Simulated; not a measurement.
# A sum rule for ZnInGaO₄

ZnInGaO₄ in the trigonal space group R3m, with a = 3.361 Å and c = 26.140 Å. The response was computed with PBE and spin–orbit coupling, for independent particles, on a mesh of 8 × 8 × 8 k-points, with Gaussian lines of 0.25 eV full width. The field points along the optic axis.

All transitions between bands add to the electrons' share of the dielectric constant, ε∞, each weighted by the inverse of its energy.

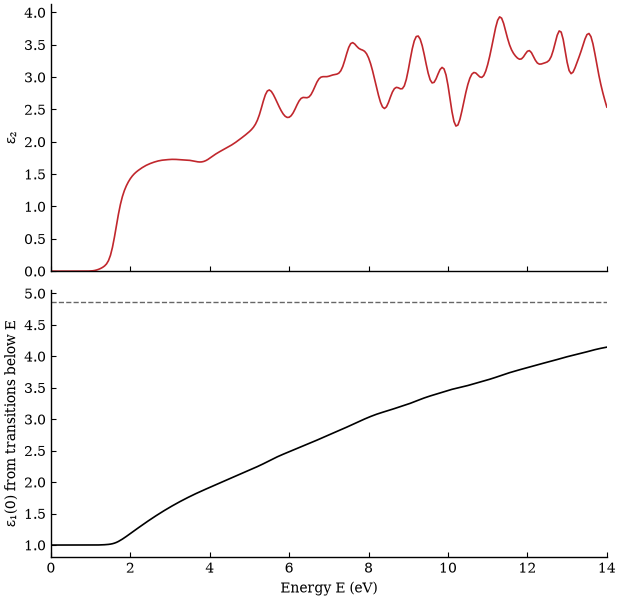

The lower curve adds up the transitions by ε₁(0) = 1 + (2/π) ∫ ε₂(E)/E dE, from zero to the energy on the axis. The dashed line marks where the run's own curve of ε₁ starts, 4.86. Half of what exceeds 1 is reached at 7.6 eV; transitions above 10 eV add 1.40. The integral ends at 4.15; the missing 0.71 belongs to transitions beyond the plot. Weighted with E instead of 1/E, the same integral counts electrons: up to 14 eV it comes to 11.3 electrons for each ZnInGaO₄.

Local fields, left out here, as a rule lower ε∞. Excitons are missing, so measured absorption is stronger near its onset. Since PBE tends to underestimate gaps, a measured ε∞ is probably lower. The run says nothing on whether this crystal structure is the stable one.

Cost of the run (SCF and optical response, PBE, spin-orbit, ZnInGaO4, 7 atoms, k-mesh 8×8×8, cutoff 420 eV, dense mesh 8×8×8): 15 min of wall time on 4 threads of Arm Neoverse V1, shared host.
